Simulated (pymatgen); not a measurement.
# CrF₆ seen with X-rays and with neutrons

CrF₆ (space group R3̄, No. 148), with a = 4.805 Å and c = 13.108 Å (computed by DFT). Both patterns were computed from this one structure by kinematic theory, for Cu Kα radiation (1.5418 Å) and neutrons of 1 Å (nuclear scattering alone). The axis Q = 4π sin θ/λ doesn’t depend on the wavelength, so lines of the same planes stand at the same place.

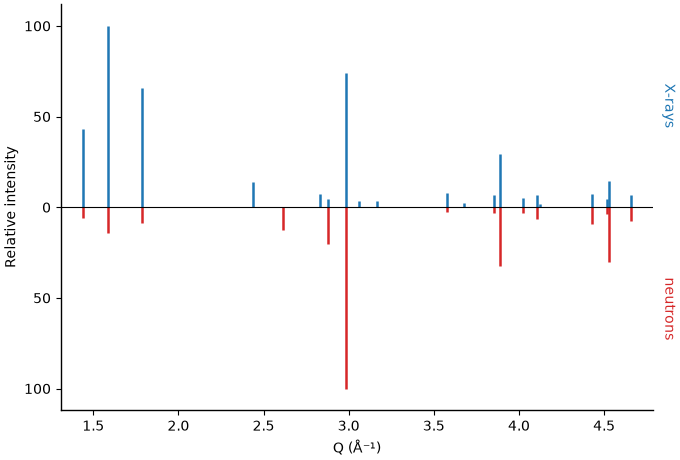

In the range that both cover, (101) (d = 3.966 Å) is the strongest line with X-rays and (113) (d = 2.105 Å) with neutrons. (113) goes from 74 % with X-rays to 100 % with neutrons. (101) goes from 100 % with X-rays to 14 % with neutrons. X-rays scatter from electrons, so Cr with 24 of them outweighs F with 9, and the atoms' scattering falls off towards high Q. Neutrons scatter from nuclei, without such a fall-off, and with scattering lengths that have nothing to do with the number of electrons: 3.6 fm for Cr and 5.7 fm for F. Both patterns are scaled to their strongest line in the range shown; lines under about 1 % are missing. Whether CrF₆ takes this structure at room conditions isn't tested here.

Measured cost of the runs behind these results (pymatgen, CrF6), all on 1 thread of Arm Neoverse V1, shared host:

| run | wall time |
| --- | --- |
| X-ray powder pattern | 1.6 s |
| neutron powder pattern | 1.6 s |
